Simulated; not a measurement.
# SnBi3: scans of the energy surface, part 2 of 4

This session takes SnBi3 and sets out to disturb the structure and relax it again and break the symmetry and see whether a relaxation comes back.

DFT PBEsol, scalar-relativistic, plane waves, PAW. The steps go on from the part before.

### Step 5. Relaxation of the disturbed structure

input.yaml reads:

```yaml
crystal:
  lattice:
    - [0.0, -3.8794476738, -3.8794476738]
    - [0.0, 3.8794476738, -3.8794476738]
    - [7.7588953475, 0.0, 0.0]
  atoms:
    - { symbol: Sn, position: [0.5067830751, 0.5031081241, 0.5048912212] }
    - { symbol: Sn, position: [-0.0067830751, -0.0031081241, -0.0048912212] }
    - { symbol: Bi, position: [0.0039901322, 0.4966032751, 0.7506848534] }
    - { symbol: Bi, position: [0.4960098678, 0.0033967249, 0.2493151466] }
    - { symbol: Bi, position: [-0.0022705357, 0.503378667, 0.2467223586] }
    - { symbol: Bi, position: [0.5022705357, -0.003378667, 0.7532776414] }
    - { symbol: Bi, position: [0.5020718611, 0.503135979, -0.0020418731] }
    - { symbol: Bi, position: [-0.0020718611, -0.003135979, 0.5020418731] }
basis:
  ecutwfc: 420
kpoints:
  mp_grid: { grid: [6, 6, 6] }
hamiltonian:
  xc: pbesol
scf:
  occupations: { method: gaussian, width: 0.15 }
output:
  forces: true
  stress: true
  eigenvalues: true
  write_density: true
  write_potential: true
  elf: true
  volumetric_format: npy
relax:
  adjacent_minimum: "off"
  f_tol: 0.01
  max_steps: 80
  cell: { stress_tol: 0.1 }
```

On the command line:

```bash
$ dft run input.yaml --threads 2 --pin off --max-ram 5120MiB --backend cpu --events-out ev --progress --plain --runs-dir out
```

What it wrote:

```text
Warning: RAYON_NUM_THREADS=2 ignored (pool sized by the plan → 2); use --threads N
Engine: dft, x86_64-unknown-linux-gnu
Pseudopotentials: kind: paw
Pseudopotential: Sn, paw, valence charge 14, recommended cutoff 420 eV (normal), Sn.paw
Pseudopotential: Bi, paw, valence charge 15, recommended cutoff 420 eV (normal), Bi.paw
Functional definition: PBEsol
  exchange = pbesol_x
  correlation = pbesol_c
Crystal: 8 atoms, lattice volume = 233.545 Å³
Basis set: ecut = 420 eV, 4549 PW (Γ), exchange–correlation on 80×80×108 points (8 copies of the dense FFT grid, shifted against one another)
Bands: 71, of which v1, the nominal top of the filled ones, is band 59 counted from 1 (58 counted from 0)
Symmetry: 1 space group operations
Space group: P1 (ITA 1), of the structure as read, at distance tolerance 6.2e-5 Å
k-points: 112 of 216 (time reversal used)
Non-local potential: Sn, projectors of the file, l = 0: 2, l = 1: 2, l = 2: 2, l = 3: 2
Non-local potential: Bi, projectors of the file, l = 0: 2, l = 1: 2, l = 2: 2, l = 3: 2
PAW form: soft (Blöchl's): semilocal exchange-correlation on the pseudo side does not see the compensation charge
PAW frozen core: Sn, regenerated for the run's functional, and the local potential with it (the file was generated under x = pbe(κ = 0.804, μ = 0.2195149727645171), c = pbe(β = 0.06672455060314922))
PAW frozen core: Bi, regenerated for the run's functional, and the local potential with it (the file was generated under x = pbe(κ = 0.804, μ = 0.2195149727645171), c = pbe(β = 0.06672455060314922))
PAW one-centre angular grid: Sn, 590 points (default); XC on 64 Gauss nodes
PAW one-centre angular grid: Bi, 590 points (default); XC on 64 Gauss nodes
Initial density: superposition of atomic densities (neutral atoms: chi_scale 0, normalization atom), corrected by the library's trained network
Initial wavefunctions: pseudopotential atomic-orbital guess
Functional: x = pbesol(κ = 0.804, μ = 0.12345679012345678), c = pbesol(β = 0.046)
SCF iter   1: F=—  HF=-85350.844099 eV  |F-HF|=—  |Δ(HF+E_count)|=         —  Δρ=1.87e-3  dr2=4.60e-3  ethr=1.77e-3  ⟨swp⟩=7.4  Hψ=33798  notcnv=0
preconditioner: auto → Kerker (q_TF=auto, 2.435 Å⁻¹)  [metal: Δε(μ)=0.004 eV  Ē_g=19.315 eV  σ=0.150 eV  W_gap=0.02  n_scr=58 (ndim 8)  ℏωp=26.4 eV  f_vac=0.000  D(μ)=8.12/eV (n_scr^D=58)]
SCF iter   2: F=—  HF=-85350.843079 eV  |F-HF|=—  |Δ(HF+E_count)|=   1.02e-3  Δρ=9.07e-4  dr2=1.21e-3  ethr=3.89e-6  ⟨swp⟩=2.3  Hψ=16111  notcnv=0
SCF iter   3: F=—  HF=-85350.842873 eV  |F-HF|=—  |Δ(HF+E_count)|=   2.06e-4  Δρ=1.58e-4  dr2=6.80e-5  ethr=1.03e-6  ⟨swp⟩=2.0  Hψ=13981  notcnv=0
SCF iter   4: F=—  HF=-85350.842868 eV  |F-HF|=—  |Δ(HF+E_count)|=   5.53e-6  Δρ=4.15e-5  dr2=8.43e-6  ethr=5.76e-8  ⟨swp⟩=2.0  Hψ=8565  notcnv=0
SCF iter   5: F=—  HF=-85350.842866 eV  |F-HF|=—  |Δ(HF+E_count)|=   1.14e-6  Δρ=1.21e-5  dr2=8.27e-7  ethr=7.15e-9  ⟨swp⟩=2.4  Hψ=11658  notcnv=0
SCF iter   6: F=-85350.842866 eV  HF=-85350.842866 eV  |F-HF|=1.45e-8  |Δ(HF+E_count)|=   1.53e-7  Δρ=2.78e-6  dr2=2.91e-8  ethr=8.47e-11  ⟨swp⟩=14.6  Hψ=63975  notcnv=0
SCF 1 converged in 6 iterations: F = -85350.842866 eV  dr2 = 2.91e-8
relax step   1: F+E_penalty+E_count = -85350.84286633 eV  Δ(F+E_penalty+E_count) = +0.000e0 eV  max|allowed force component| = 7.679e-2 eV/Å  Δτ_max = 0.0000 Å  P = +0.395 GPa  Ω = 233.545 Å³  (6 SCF iters, dr2 threshold 1.00e-7 eV, accepted)
[... from here on, the SCF cycles and remarks between the steps are left out ...]
relax step   2: F+E_penalty+E_count = -85350.85447014 eV  Δ(F+E_penalty+E_count) = -1.160e-2 eV  max|allowed force component| = 3.903e-2 eV/Å  Δτ_max = 0.0235 Å  P = -0.203 GPa  Ω = 236.013 Å³  energy of the carried Pulay correction = -4.881e-4 eV  (5 SCF iters, dr2 threshold 7.39e-7 eV, accepted)
relax step   3: F+E_penalty+E_count = -85350.91291053 eV  Δ(F+E_penalty+E_count) = -5.844e-2 eV  max|allowed force component| = 1.464e-1 eV/Å  Δτ_max = 0.1116 Å  P = -0.828 GPa  Ω = 239.293 Å³  energy of the carried Pulay correction = -1.129e-3 eV  (6 SCF iters, dr2 threshold 8.00e-7 eV, accepted)
relax step   4: F+E_penalty+E_count = -85351.00770541 eV  Δ(F+E_penalty+E_count) = -9.479e-2 eV  max|allowed force component| = 3.193e-1 eV/Å  Δτ_max = 0.1067 Å  P = -0.109 GPa  Ω = 238.123 Å³  energy of the carried Pulay correction = -9.011e-4 eV  (6 SCF iters, dr2 threshold 8.00e-7 eV, accepted)
relax step   5: F+E_penalty+E_count = -85351.07667369 eV  Δ(F+E_penalty+E_count) = -6.897e-2 eV  max|allowed force component| = 4.601e-1 eV/Å  Δτ_max = 0.1284 Å  P = +0.639 GPa  Ω = 238.724 Å³  energy of the carried Pulay correction = -1.018e-3 eV  (6 SCF iters, dr2 threshold 8.00e-7 eV, accepted)
relax step   6: F+E_penalty+E_count = -85351.24308756 eV  Δ(F+E_penalty+E_count) = -1.664e-1 eV  max|allowed force component| = 2.974e-1 eV/Å  Δτ_max = 0.2000 Å  P = +0.574 GPa  Ω = 239.813 Å³  energy of the carried Pulay correction = -1.230e-3 eV  (5 SCF iters, dr2 threshold 8.00e-7 eV, accepted)
relax step   7: F+E_penalty+E_count = -85351.33481188 eV  Δ(F+E_penalty+E_count) = -9.172e-2 eV  max|allowed force component| = 7.445e-2 eV/Å  Δτ_max = 0.1948 Å  P = +0.518 GPa  Ω = 241.820 Å³  energy of the carried Pulay correction = -1.616e-3 eV  (6 SCF iters, dr2 threshold 8.00e-7 eV, accepted)
relax step   8: F+E_penalty+E_count = -85351.35513047 eV  Δ(F+E_penalty+E_count) = -2.032e-2 eV  max|allowed force component| = 4.285e-2 eV/Å  Δτ_max = 0.0898 Å  P = -0.341 GPa  Ω = 246.502 Å³  energy of the carried Pulay correction = -2.506e-3 eV  (5 SCF iters, dr2 threshold 8.00e-7 eV, accepted)
relax step   9: F+E_penalty+E_count = -85351.36655456 eV  Δ(F+E_penalty+E_count) = -1.142e-2 eV  max|allowed force component| = 9.276e-2 eV/Å  Δτ_max = 0.1641 Å  P = +0.248 GPa  Ω = 246.263 Å³  energy of the carried Pulay correction = -2.461e-3 eV  (6 SCF iters, dr2 threshold 4.48e-7 eV, accepted)
relax step  10: F+E_penalty+E_count = -85351.37226942 eV  Δ(F+E_penalty+E_count) = -5.715e-3 eV  max|allowed force component| = 9.459e-2 eV/Å  Δτ_max = 0.1928 Å  P = +0.490 GPa  Ω = 247.481 Å³  energy of the carried Pulay correction = -2.690e-3 eV  (6 SCF iters, dr2 threshold 8.00e-7 eV, accepted)
relax step  11: F+E_penalty+E_count = -85351.38377211 eV  Δ(F+E_penalty+E_count) = -1.150e-2 eV  max|allowed force component| = 1.607e-2 eV/Å  Δτ_max = 0.0867 Å  P = -0.083 GPa  Ω = 248.934 Å³  energy of the carried Pulay correction = -2.961e-3 eV  (6 SCF iters, dr2 threshold 8.00e-7 eV, accepted)
relax step  12: F+E_penalty+E_count = -85351.38437654 eV  Δ(F+E_penalty+E_count) = -6.044e-4 eV  max|allowed force component| = 3.760e-3 eV/Å  Δτ_max = 0.0232 Å  P = +0.043 GPa  Ω = 248.375 Å³  energy of the carried Pulay correction = -2.857e-3 eV  (6 SCF iters, dr2 threshold 3.05e-8 eV, accepted)
relax step  13: F+E_penalty+E_count = -85351.40535560 eV  Δ(F+E_penalty+E_count) = -2.098e-2 eV  max|allowed force component| = 3.753e-3 eV/Å  Δτ_max = 0.0000 Å  P = +0.231 GPa  Ω = 248.375 Å³  stress off target by 3.54e-1 GPa  SCF on the basis re-selected at this cell (its energy is not comparable with the rows above)  (6 SCF iters)
relax step  14: F+E_penalty+E_count = -85351.40789198 eV  Δ(F+E_penalty+E_count) = -2.536e-3 eV  max|allowed force component| = 1.324e-2 eV/Å  Δτ_max = 0.0339 Å  P = +0.036 GPa  Ω = 249.716 Å³  energy of the carried Pulay correction = -2.347e-4 eV  (5 SCF iters, dr2 threshold 3.13e-7 eV, accepted)
relax step  15: F+E_penalty+E_count = -85351.40823526 eV  Δ(F+E_penalty+E_count) = -3.433e-4 eV  max|allowed force component| = 1.756e-3 eV/Å  Δτ_max = 0.0247 Å  P = -0.011 GPa  Ω = 250.247 Å³  energy of the carried Pulay correction = -3.285e-4 eV  (6 SCF iters, dr2 threshold 1.09e-8 eV, accepted)
relax step  16: F+E_penalty+E_count = -85351.40855982 eV  Δ(F+E_penalty+E_count) = -3.246e-4 eV  max|allowed force component| = 1.758e-3 eV/Å  Δτ_max = 0.0000 Å  P = -0.012 GPa  Ω = 250.247 Å³  stress off target by 2.27e-2 GPa  SCF on the basis re-selected at this cell (its energy is not comparable with the rows above)  (4 SCF iters)
basis re-selected at this cell: Δ(F+E_penalty+E_count) = -3.246e-4 eV, ΔP = -0.001 GPa vs the last step (what re-selecting the basis moved, of the pressure what is left beyond the Pulay correction that the steps carried, after the strain that the cell walked since its last selection, with what the two solves' SCF thresholds leave and, on support functions, any second-order correction that the steps lacked; it is no measure of the basis error at this ecutwfc). This SCF's stress stands 2.27e-2 GPa from its target on what of the cell is left free (relax.cell.stress_tol is 1.00e-1 GPa) and its largest allowed force component is 1.76e-3 eV/Å (relax.f_tol is 1.00e-2 eV/Å): within both
SCF converged after 4 iterations
Free energy (F): -85351.408560 eV
Harris-Foulkes:  -85351.408560 eV  (|F-HF|=2.91e-11)
Internal energy: -85351.377373 eV  (E = F + TS)
E sigma→0 (E₀):  -85351.392967 eV
Entropy (-TS):   -0.031187 eV (-3.898 meV/atom)
Fermi energy:    10.710366 eV
--- Per-component energies (eV) ---
  E_band       = -735.036824
  E_kinetic    = 2190.284597
  E_local      = -10538.039470  (includes V_loc(G=0)·N_el)
  E_nonlocal   = 3308.229030
  E_hartree    = 3896.363126
  E_xc         = -1661.426873
  E_vxc        = -1060.197656  (∫ρ·V_xc dr)
  E_paw        = -71184.385222  (= ΣΔE_a)
  E_vpaw       = -2428.036455  (= ΣTr[D̂ρ^β])
  E_aug_tail   = -0.002751  (compensation charges beyond the density's cutoff)
  E_ewald      = -11363.508004
  E_core_change = 1.108193  (= ΣΔE_core)
  E_smearing   = -0.031187  (= −TS)
  E_closure    = 0.000000  (closes the sum)
  Σ components = -85351.408560   (vs F -85351.408560, Δ=0.00e0)
--- Forces (eV/Å), atoms counted from 1 ---
  atom   1  Sn    -0.00004606    -0.00054925     0.00004034
  atom   2  Sn    -0.00024209     0.00038446     0.00013507
  atom   3  Bi    -0.00175813    -0.00033936    -0.00027868
  atom   4  Bi    -0.00003501     0.00002085    -0.00017762
  atom   5  Bi     0.00001700     0.00014281     0.00003516
  atom   6  Bi     0.00168665     0.00046462     0.00011834
  atom   7  Bi     0.00152648     0.00010251     0.00055399
  atom   8  Bi    -0.00114881    -0.00022666    -0.00042663
  max |Σ_I F_I| component: 3.16e-8 eV/Å
--- Stress (GPa, compression-positive) ---
       -0.020486      -0.002437      -0.001896
       -0.002437      -0.007365      -0.010752
       -0.001896      -0.010752      -0.008133
  P = ⅓ Tr σ = -0.0120 GPa (-0.120 kbar)
--- Band table (eV; the first three rows and the last of 112) ---
  k-point 0: bands = ["-12.2440", "-12.2342", "-12.1844", "-12.1357", "-12.1321", "-12.1209", "-12.1165", "-12.1069", "-12.0871", "-12.0871", "-12.0811", "-12.0810", "-12.0438", "-12.0437", "-12.0387", "-12.0386", "-11.9857", "-11.9809", "-11.9781", "-11.9681", "-11.9535", "-11.9534", "-11.9512", "-11.9512", "-11.9480", "-11.9441", "-11.9170", "-11.8980", "-11.8770", "-11.8433", "-10.6419", "-10.6371", "-10.6307", "-10.6307", "-10.6300", "-10.6300", "-10.6199", "-10.6136", "-10.6089", "-10.6087", "-2.4325", "-0.6403", "-0.5759", "0.9097", "1.2348", "1.5179", "4.6480", "5.0339", "5.5579", "5.5585", "6.2194", "7.6176", "7.6190", "7.9400", "8.2912", "8.2994", "8.3010", "9.4724", "9.4745", "9.4918", "12.3617", "12.3634", "13.3934", "13.9815", "13.9829", "14.5220", "14.8527", "14.8570", "15.0309", "15.6254", "16.1472"]
[... 3 lines left out ...]
--- Relaxed structure (14 steps of the walk, 14 accepted, 2 SCFs on fresh bases) ---
  F+E_penalty+E_count = -85351.40855982 eV   max|allowed force component| = 1.758e-3 eV/Å   (the final SCF, on the basis selected at the relaxed cell)
  cell:  # Å, volume = 250.2469 Å³
    - [-0.0003575658315483942, -4.3809442093784075, -4.38133781883026]
    - [0.0005233283550257278, 4.380277650210276, -4.380671259662129]
    - [6.519740086094489, 0.0008808941865627686, -0.00016576252347519707]
  atoms:
    - { symbol: Sn, position: [0.4988108935869291, 0.500395066370582, 0.5000261048274325] }
    - { symbol: Sn, position: [0.0011751954572915874, -0.0003819912805088386, -1.451930337061637e-5] }
    - { symbol: Bi, position: [-0.0010703358127456541, 0.5000057263357265, 0.6240314605621959] }
    - { symbol: Bi, position: [0.4991896482178785, 0.0003485250755115299, 0.37606570164987063] }
    - { symbol: Bi, position: [0.0008233428824090117, 0.49964539902703, 0.12393637017651611] }
    - { symbol: Bi, position: [0.5010553427110003, -1.6625988673024672e-5, 0.8759726943093329] }
    - { symbol: Bi, position: [0.5008972461028516, 0.4999933990125365, -9.053568543294547e-5] }
    - { symbol: Bi, position: [-0.0008813331456140423, 1.0501447795452411e-5, 0.500072723463456] }
```

Run time: 13 min. Hardware: 2 threads of Intel Xeon 6975P-C (Granite Rapids), shared host; peak memory 1.6 GiB.

The steps of the relaxation:

```csv
step,E - E(step 1) (eV/cell),largest force component (eV/Å),pressure (GPa),volume (Å³)
1,0.0000,0.0768,0.40,233.54
2,-0.0116,0.0390,-0.20,236.01
3,-0.0700,0.1464,-0.83,239.29
4,-0.1648,0.3193,-0.11,238.12
5,-0.2338,0.4601,0.64,238.72
6,-0.4002,0.2974,0.57,239.81
7,-0.4919,0.0744,0.52,241.82
8,-0.5123,0.0428,-0.34,246.50
9,-0.5237,0.0928,0.25,246.26
10,-0.5294,0.0946,0.49,247.48
11,-0.5409,0.0161,-0.08,248.93
12,-0.5415,0.0038,0.04,248.37
13,-0.5625,0.0038,0.23,248.37
14,-0.5650,0.0132,0.04,249.72
15,-0.5654,0.0018,-0.01,250.25
16,-0.5657,0.0018,-0.01,250.25
```

Step 1 is the start. Steps 13, 16 each repeat the geometry before them on a plane-wave basis chosen anew, so the energy can jump there without any move.

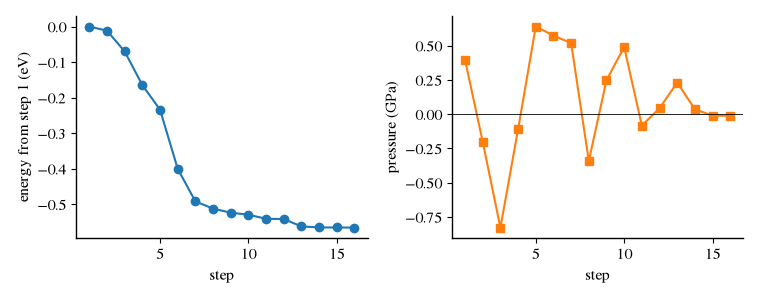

Energy and pressure along the relaxation.

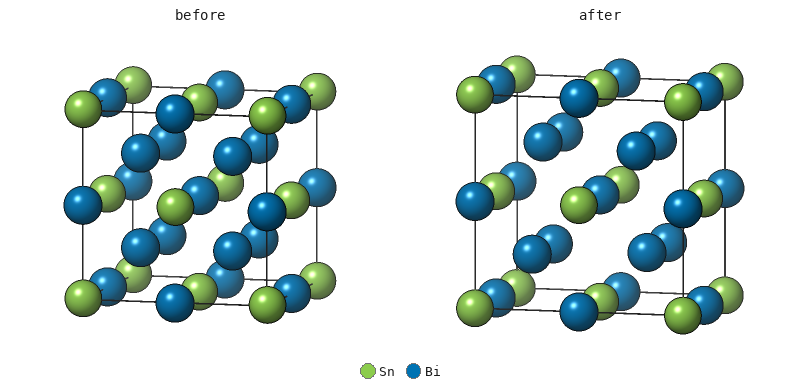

The structure before (left) and after (right) the relaxation, drawn at the same scale.

|  | before | after | change |
| --- | --- | --- | --- |
| a (Å) | 5.486 | 6.196 | +12.9 % |
| b (Å) | 5.486 | 6.195 | +12.9 % |
| c (Å) | 7.759 | 6.520 | -16.0 % |
| α (°) | 90.00 | 89.99 | 0.0 % |
| volume (Å³/atom) | 29.19 | 31.28 | +7.2 % |
| shortest distance (Å) | 3.283 | 3.201 | -2.5 % |
| space group (0.01 Å) | P1 | P2_1/m | changed |

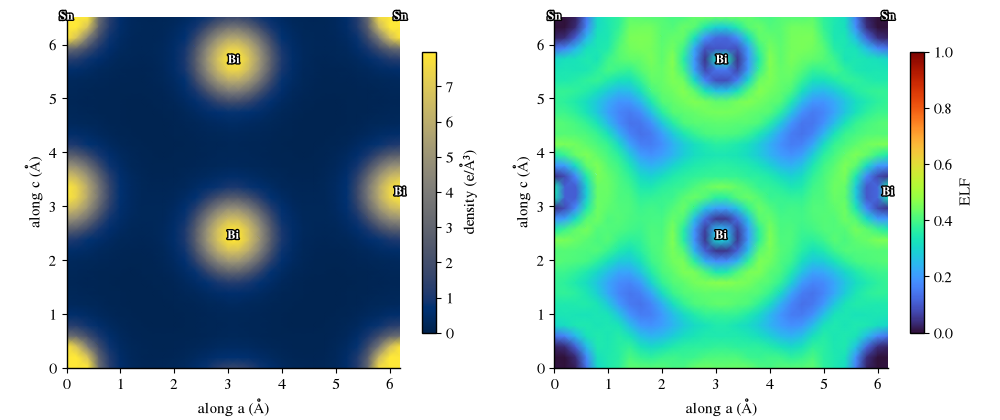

Density (left) and ELF (right) in a lattice plane of the grid's cell (edges 6.20 and 6.52 Å, at 0.000 of the third edge), which holds Sn and Bi. Only atoms in the plane are labelled; the density scale stops at 7.99 e/Å³. Both are smooth fields of the valence electrons: close to the nuclei they are not physical.

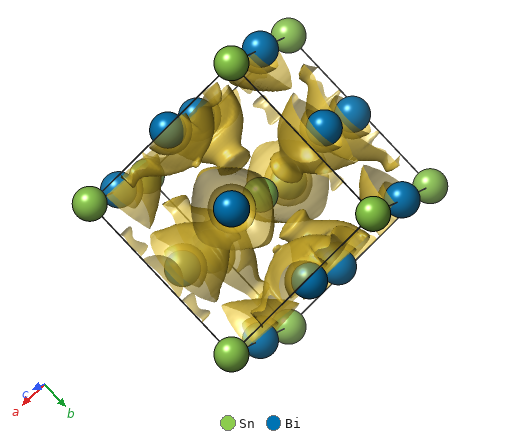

Surface of ELF = 0.40, drawn in one cell.

Outside the cores ELF peaks at 0.45 on the Bi–Sn line, 1.4 Å from Bi.

(Part 2 of 4 ends here.)
